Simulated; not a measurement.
# Ca3GeO (Pm-3m): Grüneisen parameters

Aim: how the phonons of Ca3GeO (Pm-3m) shift with volume, and the thermal expansion that follows.

Method: DFT PBEsol, scalar-relativistic, plane waves, PAW; PAW set soft_1.

## (1) Set-up

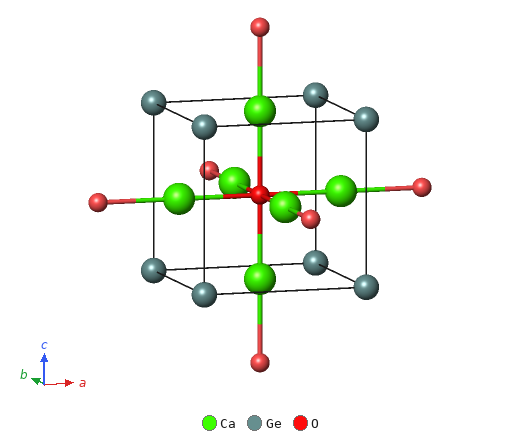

The starting structure, seen slightly off an axis (calcium green, germanium teal, oxygen red). Some periodic images of atoms are drawn too.

## (2) Phonons on a q mesh

The cell comes from relaxations at this level that are not shown. Stability and thermal properties need the whole zone. Linear response on a 4×4×4 q mesh gives force constants as far as a supercell of that size would.

The input, input.yaml:

```yaml
crystal:
  lattice:
    - [4.6696542731, 0.0, 0.0]
    - [0.0, 4.6696542731, 0.0]
    - [0.0, 0.0, 4.6696542731]
  atoms:
    - { symbol: Ca, position: [0.5, 0.5, 0.0] }
    - { symbol: Ca, position: [0.0, 0.5, 0.5] }
    - { symbol: Ca, position: [0.5, 0.0, 0.5] }
    - { symbol: Ge, position: [0.0, 0.0, 0.0] }
    - { symbol: O, position: [0.5, 0.5, 0.5] }
kpoints:
  mp_grid: { grid: [8, 8, 8] }
hamiltonian:
  xc: pbesol
  pseudopotentials: { kind: paw, paw: { folder: soft_1 }, xc_functional: pbe }
scf:
  occupations: { method: methfessel_paxton, width: 0.2 }
output:
  eigenvalues: true
phonons:
  method: dfpt
  qmesh: [4, 4, 4]
  temperatures: { t_max: 1000, t_step: 50 }
  qpath:
    path:
      - [[0.0, 0.0, 0.0], [0.0, 0.5, 0.0], [0.5, 0.5, 0.0], [0.0, 0.0, 0.0], [0.5, 0.5, 0.5], [0.0, 0.5, 0.0]]
      - [[0.5, 0.5, 0.5], [0.5, 0.5, 0.0]]
    npoints: 10
```

On the command line:

```
$ dft run input.yaml --threads 4 --pin off --max-ram 10240MiB --backend cpu --events-out ev --progress --plain --runs-dir out
```

Numbers of over 12 decimals in the logs are rounded to 6 here.

The program printed:

```text
Engine: dft, x86_64-unknown-linux-gnu
Pseudopotentials: kind: paw
Pseudopotential: Ca, paw, valence charge 10, recommended cutoff 420 eV (normal), soft_1/Ca.paw
Pseudopotential: Ge, paw, valence charge 14, recommended cutoff 420 eV (normal), soft_1/Ge.paw
Pseudopotential: O, paw, valence charge 6, recommended cutoff 420 eV (normal), soft_1/O.paw
Functional definition: PBEsol
  exchange = pbesol_x
  correlation = pbesol_c
Crystal: 5 atoms, lattice volume = 101.825 Å³
Basis set: ecut = 420 eV, 1935 PW (Γ), exchange–correlation on 64×64×64 points (8 copies of the dense FFT grid, shifted against one another)
Bands: 30, of which v1, the nominal top of the filled ones, is band 25 counted from 1 (24 counted from 0)
Symmetry: 48 space group operations
k-points: 35 of 512
Non-local potential: Ca, projectors of the file, l = 0: 3, l = 1: 2, l = 2: 2
Non-local potential: Ge, projectors of the file, l = 0: 2, l = 1: 2, l = 2: 3, l = 3: 1
Non-local potential: O, projectors of the file, l = 0: 2, l = 1: 2, l = 2: 1
PAW form: soft (Blöchl's): semilocal exchange-correlation on the pseudo side does not see the compensation charge
PAW frozen core: Ca, regenerated for the run's functional, and the local potential with it (the file was generated under x = pbe(κ = 0.804, μ = 0.219515), c = pbe(β = 0.066725))
PAW frozen core: Ge, regenerated for the run's functional, and the local potential with it (the file was generated under x = pbe(κ = 0.804, μ = 0.219515), c = pbe(β = 0.066725))
PAW frozen core: O, regenerated for the run's functional, and the local potential with it (the file was generated under x = pbe(κ = 0.804, μ = 0.219515), c = pbe(β = 0.066725))
PAW one-centre angular grid: Ca, 110 points (default); XC on 64 Gauss nodes
PAW one-centre angular grid: Ge, 590 points (default); XC on 64 Gauss nodes
PAW one-centre angular grid: O, 110 points (default); XC on 64 Gauss nodes
Initial density: superposition of atomic densities (chi_scale 0.1, normalization cell, long waves kept (reshape's long-wave potential 0.00 eV rms))
Initial wavefunctions: pseudopotential atomic-orbital guess
Functional: x = pbesol(κ = 0.804, μ = 0.123457), c = pbesol(β = 0.046)
SCF iter   1: F=—  HF=-10203.675412 eV  |F-HF|=—  |Δ(HF+E_count)|=         —  Δρ=1.10e-1  dr2=1.30e1  ethr=3.10e-3  ⟨swp⟩=8.5  Hψ=11267  notcnv=0
automatic band count: the SCF goes on with 35 bands, as 30 were too few: they end inside the smearing window of the response
preconditioner: auto → Resta (q_TF=auto, 2.423 Å⁻¹)  ε∞=2.7  [insulator: Δε(μ)=0.201 eV  Ē_g=18.471 eV  σ=0.200 eV  W_gap=0.63  n_scr=26 (ndim 8)  ℏωp=24.4 eV  f_vac=0.000  D(μ)=0.30/eV (n_scr^D=0)  ε∞_Penn≈2.7]
SCF iter   2: F=—  HF=-10201.218471 eV  |F-HF|=—  |Δ(HF+E_count)|=    2.46e0  S|Δr|=    0.00e0  Δρ=2.03e-2  dr2=6.14e-1  ethr=3.10e-3  ⟨swp⟩=3.0  Hψ=2687  notcnv=0  defer=132
preconditioner: auto → Kerker (q_TF=auto, 2.423 Å⁻¹)  [metal: Δε(μ)=0.075 eV  Ē_g=19.206 eV  σ=0.200 eV  W_gap=0.31  n_scr=26 (ndim 8)  ℏωp=24.4 eV  f_vac=0.000  D(μ)=0.13/eV (n_scr^D=0)]
SCF iter   3: F=—  HF=-10201.190144 eV  |F-HF|=—  |Δ(HF+E_count)|=   2.83e-2  S|Δr|=    0.00e0  Δρ=1.06e-2  dr2=2.03e-1  ethr=1.23e-3  ⟨swp⟩=2.0  Hψ=1884  notcnv=0  defer=140
SCF iter   4: F=—  HF=-10201.179658 eV  |F-HF|=—  |Δ(HF+E_count)|=   1.05e-2  S|Δr|=    0.00e0  Δρ=4.30e-3  dr2=4.48e-2  ethr=4.06e-4  ⟨swp⟩=2.1  Hψ=1840  notcnv=0  defer=140
SCF iter   5: F=—  HF=-10201.161138 eV  |F-HF|=—  |Δ(HF+E_count)|=   1.85e-2  S|Δr|=    0.00e0  Δρ=1.99e-3  dr2=8.44e-3  ethr=8.96e-5  ⟨swp⟩=2.1  Hψ=2292  notcnv=0  defer=135
SCF iter   6: F=—  HF=-10201.159504 eV  |F-HF|=—  |Δ(HF+E_count)|=   1.63e-3  S|Δr|=    0.00e0  Δρ=6.07e-4  dr2=7.27e-4  ethr=1.69e-5  ⟨swp⟩=2.0  Hψ=1859  notcnv=0  defer=135
SCF iter   7: F=—  HF=-10201.159332 eV  |F-HF|=—  |Δ(HF+E_count)|=   1.72e-4  S|Δr|=    0.00e0  Δρ=2.67e-4  dr2=1.16e-4  ethr=1.45e-6  ⟨swp⟩=2.9  Hψ=1929  notcnv=0  defer=135
SCF iter   8: F=—  HF=-10201.159310 eV  |F-HF|=—  |Δ(HF+E_count)|=   2.20e-5  S|Δr|=    0.00e0  Δρ=4.37e-5  dr2=2.58e-6  ethr=2.31e-7  ⟨swp⟩=2.0  Hψ=1350  notcnv=0  defer=135
SCF iter   9: F=—  HF=-10201.159311 eV  |F-HF|=—  |Δ(HF+E_count)|=   1.97e-6  S|Δr|=    0.00e0  Δρ=9.35e-6  dr2=8.13e-8  ethr=5.16e-9  ⟨swp⟩=2.0  Hψ=1862  notcnv=0  defer=135
SCF iter  10: F=—  HF=-10201.159311 eV  |F-HF|=—  |Δ(HF+E_count)|=   6.21e-8  S|Δr|=    0.00e0  Δρ=2.26e-6  dr2=5.56e-9  ethr=1.63e-10  ⟨swp⟩=2.0  Hψ=1860  notcnv=0  defer=135
[...]
SCF 1 converged in 13 iterations: F = -10201.159311 eV  dr2 = 3.53e-12
  greatest PAW one-centre occupation: 0.998 electrons in one spin orbital (limit 2), on the Ge atom at site 3 (counted from 0), in its partial waves of l = 2
Initial density: read from a saved state, or passed on in memory by an earlier SCF of this step, an earlier step, the calling program or the single point that the run made first
[...]
SCF iter   1: F=—  HF=-10201.159311 eV  |F-HF|=—  |Δ(HF+E_count)|=         —  Δρ=4.37e-7  dr2=1.02e-10  ethr=3.32e-7  ⟨swp⟩=3.1  Hψ=7588  notcnv=0
eigensolver tolerance schedule: the retry pair's looser diagonalisation over-reported the residual by 1634701.46 of it (diagonalisation noise at an unbounded share of the residual, at the tolerance the schedule requests for it); recorded, not acted on — ethr = c·dr2/N_el stays at c = 1.0e-1
preconditioner: auto → Kerker (q_TF=auto, 2.423 Å⁻¹)  [metal: Δε(μ)=0.102 eV  Ē_g=18.381 eV  σ=0.200 eV  W_gap=0.41  n_scr=26 (ndim 8)  ℏωp=24.4 eV  f_vac=0.000  D(μ)=0.12/eV (n_scr^D=0)]
SCF iter   2: F=—  HF=-10201.159311 eV  |F-HF|=—  |Δ(HF+E_count)|=   3.17e-8  S|Δr|=    0.00e0  Δρ=2.00e-7  dr2=2.37e-11  ethr=1.00e-12  ⟨swp⟩=4.1  Hψ=2986  notcnv=0
SCF iter   3: F=—  HF=-10201.159311 eV  |F-HF|=—  |Δ(HF+E_count)|=  3.64e-12  S|Δr|=    0.00e0  Δρ=1.31e-7  dr2=1.04e-11  ethr=1.00e-12  ⟨swp⟩=2.0  Hψ=2064  notcnv=0
SCF iter   4: F=-10201.159311 eV  HF=-10201.159311 eV  |F-HF|=0.00e0  |Δ(HF+E_count)|=  3.64e-12  S|Δr|=    0.00e0  Δρ=7.56e-8  dr2=4.01e-12  ethr=1.00e-12  ⟨swp⟩=2.0  Hψ=2059  notcnv=0
SCF 2 converged in 4 iterations: F = -10201.159311 eV  dr2 = 4.01e-12
k-points: 75 of 512 (irreducible under 8 space group operations, time reversal used)
iter 1 solved again at ethr=1.94e-7 eV; its pass at ethr=3.10e-3 eV (dr2=9.71e-5 eV) is discarded
SCF iter   1: F=—  HF=-10201.159199 eV  |F-HF|=—  |Δ(HF+E_count)|=         —  Δρ=6.61e-6  dr2=5.21e-8  ethr=1.94e-7  ⟨swp⟩=3.0  Hψ=13769  notcnv=0  defer=218
[...]
SCF 3 converged in 5 iterations: F = -10201.159198 eV  dr2 = 2.85e-11
NSCF: frozen V_eff on 20 k-points
NSCF: frozen V_eff on 35 k-points
[...]
DFPT response loops at q = (0, 0, 0) (fractional): preconditioner auto → Kerker (q_TF=auto, 2.423 Å⁻¹) (partly filled bands, converged f_vac=0.000); β = 1.00, the filter's whole step (`scf.mixing.beta` (0.50) is not read by the response loops under this deck's `scf.mixing.preconditioner`; to damp them name `kerker` or `kerker_dos`, under which they read `scf.mixing.beta`, and type it under 1.00, their step now; both keys bind the ground state too); Broyden in place of MSR1
NSCF: frozen V_eff on 400 k-points
DFPT response loops at q = (0, 0, 0.25) (fractional): mixed as the last ones told, above
NSCF: frozen V_eff on 250 k-points
DFPT response loops at q = (0, 0, -0.5) (fractional): mixed as the last ones told, above
NSCF: frozen V_eff on 640 k-points
DFPT response loops at q = (0, 0.25, 0.25) (fractional): mixed as the last ones told, above
NSCF: frozen V_eff on 400 k-points
DFPT response loops at q = (0, 0.25, -0.5) (fractional): mixed as the last ones told, above
NSCF: frozen V_eff on 250 k-points
DFPT response loops at q = (0, -0.5, -0.5) (fractional): mixed as the last ones told, above
NSCF: frozen V_eff on 1024 k-points
DFPT response loops at q = (0.25, 0.25, 0.25) (fractional): mixed as the last ones told, above
NSCF: frozen V_eff on 640 k-points
DFPT response loops at q = (0.25, 0.25, -0.5) (fractional): mixed as the last ones told, above
NSCF: frozen V_eff on 400 k-points
DFPT response loops at q = (0.25, -0.5, -0.5) (fractional): mixed as the last ones told, above
NSCF: frozen V_eff on 250 k-points
DFPT response loops at q = (-0.5, -0.5, -0.5) (fractional): mixed as the last ones told, above
SCF converged after 13 iterations
Stability not checked: this state was not tested for a lower state beside it, because cold or Methfessel-Paxton smearing, or corrected tetrahedra, fill the levels in a way that the test cannot read (fill_not_monotonic; see scf.lower_state_search)
Free energy (F): -10201.159311 eV
Harris-Foulkes:  -10201.159311 eV  (|F-HF|=7.28e-12)
Internal energy: -10201.159784 eV  (E = F + TS)
E sigma→0 (E₀):  -10201.159429 eV
Entropy (-TS):   0.000472 eV (0.094 meV/atom)
Fermi energy:    9.374979 eV
Step filling:    the computed levels leave a gap of 0.0000 eV = 0.0 smearing widths at the electron count; against every level under it full and every level over it empty, smearing changes F+E_penalty+E_count by -0.113 meV and its σ→0 estimate by -0.231 meV
--- Per-component energies (eV) ---
  E_band       = -503.144038
  E_kinetic    = 1028.358168
  E_local      = -4528.728210  (includes V_loc(G=0)·N_el)
  E_nonlocal   = 545.251466
  E_hartree    = 1818.990464
  E_xc         = -524.295003
  E_vxc        = -633.611357  (∫ρ·V_xc dr)
  E_paw        = -4660.432163  (= ΣΔE_a)
  E_vpaw       = -552.395833  (= ΣTr[D̂ρ^β])
  E_aug_tail   = 0.000769  (compensation charges beyond the density's cutoff)
  E_ewald      = -3881.614884
  E_core_change = 1.309609  (= ΣΔE_core)
  E_smearing   = 0.000472  (= −TS)
  E_closure    = 0.000000  (closes the sum)
  Σ components = -10201.159311   (vs F -10201.159311, Δ=0.00e0)
--- Band table (eV; the first three rows and the last of 35) ---
  k-point 0: bands = [... 21 lower, 5.0709, 9.3451, 9.3451, 9.4470, 9.4470, 9.4470, 10.0272, 10.0272, ... 6 higher]
  k-point 1: bands = [... 21 lower, 5.0494, 8.3318, 9.1401, 9.1401, 9.4712, 9.9942, 10.0835, 10.4577, ... 6 higher]
  k-point 2: bands = [... 21 lower, 4.9994, 7.2702, 8.7809, 8.7809, 9.8215, 10.2373, 10.4750, 11.1779, ... 6 higher]
  k-point 34: bands = [... 21 lower, 3.6313, 7.8881, 7.8881, 7.8881, 10.5005, 10.5005, 10.5005, 12.1553, ... 6 higher]
--- Phonons (Γ-DFPT): 4 representative perturbations + reference (Σ response iterations 12) ---
  ASR residual: 2.853e-4 → 0.000e0 eV/Å²; symmetrization residual: 6.030e-6 eV/Å²
  ASR residual per site (eV/Å²): 2.85e-4 2.85e-4 2.85e-4 8.39e-6 1.72e-4
  Γ frequencies (cm⁻¹): 0.00 0.00 0.00 109.05 109.05 109.05 133.11 133.11 133.11 262.45 262.45 262.45 342.46 342.46 342.46
--- Phonons (arbitrary-q DFPT): 10 irreducible q on the 4×4×4 mesh ---
  q = [0.0000, 0.0000, 0.0000] (star 1, of the zone-centre solve; hermiticity 1.33e-6, symmetrization 1.98e-12): -0.00 0.00 0.00 109.05 109.05 109.05 133.11 133.11 133.11 262.45 262.45 262.45 342.46 342.46 342.46
  q = [0.0000, 0.0000, 0.2500] (star 6, 9 solved perturbations in 1560 linear systems a pass and spin channel, the states on 200 of 512 k-point pairs; hermiticity 1.03e-6, symmetrization 2.05e-12): 63.67 63.67 96.91 112.66 112.66 134.37 140.53 140.53 166.39 254.69 254.69 273.01 344.42 344.42 403.63
  q = [0.0000, 0.0000, -0.5000] (star 3, 9 solved perturbations in 975 linear systems a pass and spin channel, the states on 125 of 512 k-point pairs; hermiticity 5.71e-7, symmetrization 1.75e-8): 99.06 99.06 99.17 99.17 128.39 134.74 153.15 153.15 188.32 244.91 244.91 276.00 346.18 346.18 422.61
  q = [0.0000, 0.2500, 0.2500] (star 12, 9 solved perturbations in 2460 linear systems a pass and spin channel, the states on 320 of 512 k-point pairs; hermiticity 4.61e-7, symmetrization 1.72e-13): 75.13 84.90 110.90 111.77 118.92 130.46 141.08 142.04 195.99 238.45 244.63 293.14 344.91 359.91 393.50
  q = [0.0000, 0.2500, -0.5000] (star 12, 15 solved perturbations on 200 of 512 k-point pairs; hermiticity 8.55e-7, symmetrization 3.49e-8): 74.60 100.76 112.98 119.61 120.53 127.93 150.18 150.55 221.65 223.82 231.26 306.18 345.33 367.27 397.80
  q = [0.0000, -0.5000, -0.5000] (star 3, 9 solved perturbations in 975 linear systems a pass and spin channel, the states on 125 of 512 k-point pairs; hermiticity 3.37e-7, symmetrization 1.16e-7): -29.41 102.38 118.00 118.00 146.72 146.72 147.87 147.87 204.08 210.51 244.47 336.42 344.56 380.35 380.35
  q = [0.2500, 0.2500, 0.2500] (star 8, 4 solved perturbations in 1376 linear systems a pass and spin channel, the states on 512 of 512 k-point pairs; hermiticity 5.21e-7, symmetrization 3.63e-12): 76.74 76.74 92.62 114.49 114.49 116.99 175.13 175.13 191.80 233.60 233.60 304.48 362.11 362.11 390.42
  q = [0.2500, 0.2500, -0.5000] (star 12, 9 solved perturbations in 2460 linear systems a pass and spin channel, the states on 320 of 512 k-point pairs; hermiticity 5.86e-7, symmetrization 1.52e-7): 67.46 79.69 85.20 111.25 112.96 119.40 170.83 197.77 215.52 219.26 224.65 313.31 364.61 379.93 389.56
  q = [0.2500, -0.5000, -0.5000] (star 6, 9 solved perturbations in 1560 linear systems a pass and spin channel, the states on 200 of 512 k-point pairs; hermiticity 6.85e-7, symmetrization 1.02e-7): -34.74 71.90 71.90 111.10 117.39 117.39 198.44 198.44 204.23 214.56 228.08 332.15 383.57 383.57 383.90
  q = [-0.5000, -0.5000, -0.5000] (star 1, 4 solved perturbations in 350 linear systems a pass and spin channel, the states on 125 of 512 k-point pairs; hermiticity 1.37e-8, symmetrization 2.45e-9): -40.30 -40.30 -40.30 116.48 116.48 116.48 204.49 204.49 216.97 216.97 216.97 369.69 387.52 387.52 387.52
  sum rule: each row above includes the acoustic sum rule's correction from the zone centre's row sums; it moved no ω² by more than (1.71 cm⁻¹)²
  mesh force constants: q→R imaginary residual 5.84e-19; ASR residual 2.853e-4 → 0.000e0 eV/Å²; symmetrization residual 5.329e-15 eV/Å²
  interpolated dispersion: 62 rows × 15 modes
  density of states and harmonic sums: on the 16×16×16 q-mesh, interpolated from the force constants of a 4×4×4 supercell (no non-analytic term)
  largest difference from the sums on the solved wave vectors: F 4.38e-2 eV, S 5.49e-5 and C_V 1.19e-5 eV/K
  zero-point energy: 0.186386 eV/cell   skipped modes (ω ≤ 0): 36, of them read as no rigid motion or as one in doubt: 33 (1.055e-1 modes/cell left out, lowest -40.30 cm⁻¹)   left out of the sums: 7.08e-3 of the cell's modes: C_V's classical limit lies that fraction below 3 k_B per atom; for a crystal, a wire or a layer, F and S can be off by more, and a phonons.interpolated_qmesh denser along its periods is the remedy for the sampling
```

Wall time 13 min (4 threads of Intel Xeon Platinum 8488C (Sapphire Rapids), shared host); peak memory 3.9 GiB.

Numbers from this step:

```
volume per atom                                         : 20.36 Å³
gap on the k-mesh                                       : 0 eV
sum-rule residual before enforcement                    : 2.85e-4 eV/Å²
lowest frequency on the path                            : -40.30 cm⁻¹
point group                                             : m-3m
highest frequency on the path or at a solved wavevector : 422.8 cm⁻¹
highest optical mode at the zone centre (no LO-TO term) : 342.5 cm⁻¹
lowest optical zone-centre mode                         : 109.0 cm⁻¹
lowest mode on the q mesh (acoustic modes at Γ apart)   : -40.3 cm⁻¹
```

Frequencies (cm⁻¹) solved at each irreducible wavevector; negative means imaginary. Frequencies by wavevector, by row:

| q in reciprocal lattice units | star | mode 1 | mode 2 | mode 3 | mode 4 | mode 13 | mode 14 | mode 15 |
| --- | --- | --- | --- | --- | --- | --- | --- | --- |
| 0 0 0 | 1 | 0 | 0 | 0 | 109 | 342.5 | 342.5 | 342.5 |
| 0 0 0.25 | 6 | 63.7 | 63.7 | 96.9 | 112.7 | 344.4 | 344.4 | 403.6 |
| 0 0 -0.5 | 3 | 99.1 | 99.1 | 99.2 | 99.2 | 346.2 | 346.2 | 422.6 |
| 0 0.25 0.25 | 12 | 75.1 | 84.9 | 110.9 | 111.8 | 344.9 | 359.9 | 393.5 |
| 0 0.25 -0.5 | 12 | 74.6 | 100.8 | 113 | 119.6 | 345.3 | 367.3 | 397.8 |
| 0 -0.5 -0.5 | 3 | -29.4 | 102.4 | 118 | 118 | 344.6 | 380.4 | 380.4 |
| 0.25 0.25 0.25 | 8 | 76.7 | 76.7 | 92.6 | 114.5 | 362.1 | 362.1 | 390.4 |
| 0.25 0.25 -0.5 | 12 | 67.5 | 79.7 | 85.2 | 111.2 | 364.6 | 379.9 | 389.6 |
| 0.25 -0.5 -0.5 | 6 | -34.7 | 71.9 | 71.9 | 111.1 | 383.6 | 383.6 | 383.9 |
| -0.5 -0.5 -0.5 | 1 | -40.3 | -40.3 | -40.3 | 116.5 | 387.5 | 387.5 | 387.5 |

Symmetry leaves 10 wavevectors to solve. The lowest mode among them, the acoustic zeros apart, lies at q = (-0.5, -0.5, -0.5) and is imaginary, 40.3i cm⁻¹, so the energy falls along it.

## (3) Relaxing at another volume, volume ratio 0.97

The volume is scaled by 0.97 and held; symmetry leaves nothing to relax, so this is a single point. The modes can then be followed against volume.

input.yaml, the sections that differ from step 2:

```yaml
crystal:
  lattice:
    - [4.622482823, 0.0, 0.0]
    - [0.0, 4.622482823, 0.0]
    - [0.0, 0.0, 4.622482823]
  atoms:
    - { symbol: Ca, position: [0.5, 0.5, 0.0] }
    - { symbol: Ca, position: [0.0, 0.5, 0.5] }
    - { symbol: Ca, position: [0.5, 0.0, 0.5] }
    - { symbol: Ge, position: [0.0, 0.0, 0.0] }
    - { symbol: O, position: [0.5, 0.5, 0.5] }
output:
  forces: true
  stress: true
  eigenvalues: true
# kpoints, hamiltonian, scf: as in step 2
# phonons: removed
```

The program printed:

```text
[...]
Crystal: 5 atoms, lattice volume = 98.770 Å³
Basis set: ecut = 420 eV, 1935 PW (Γ), exchange–correlation on 64×64×64 points (8 copies of the dense FFT grid, shifted against one another)
Bands: 30, of which v1, the nominal top of the filled ones, is band 25 counted from 1 (24 counted from 0)
Symmetry: 48 space group operations
[...]
k-points: 35 of 512
[...]
k-point 0: bands = [... 21 lower, 5.3874, 9.6603, 9.6603, 9.8114, 9.8114, 9.8114, 10.3379, 10.3379, ... 1 higher]
  k-point 1: bands = [... 21 lower, 5.3645, 8.6660, 9.4787, 9.4787, 9.7904, 10.3669, 10.3957, 10.7975, ... 1 higher]
  k-point 2: bands = [... 21 lower, 5.3105, 7.5882, 9.1053, 9.1053, 10.1514, 10.5537, 10.8746, 11.5425, ... 1 higher]
  k-point 34: bands = [... 21 lower, 3.8607, 8.2296, 8.2296, 8.2296, 10.8759, 10.8759, 10.8759, 12.5389, ... 1 higher]
[key lines of the parts left out:]
SCF converged after 10 iterations
Free energy (F): -10201.140241 eV
Fermi energy:    9.705523 eV
P = ⅓ Tr σ = 2.0554 GPa (20.554 kbar)
```

The job ended after 1.6 s (4 threads; peak memory 0.46 GiB; 5.3 s of CPU time).

This step gave:

* pressure: 2.055 GPa
* volume per atom: 19.75 Å³

The run ends at a pressure of 2.06 GPa.

(Continued in part 2 of 2.)

[Logs are printed without paths, hosts, clocks, repeated set-up lines and the standing remarks that a program may print on its own settings, such as how far it seeks lower states.]

[Hosts, paths, dates, database ids (printed as entryN), source tags and the programs' standing remarks are cut or masked in the printed files.]
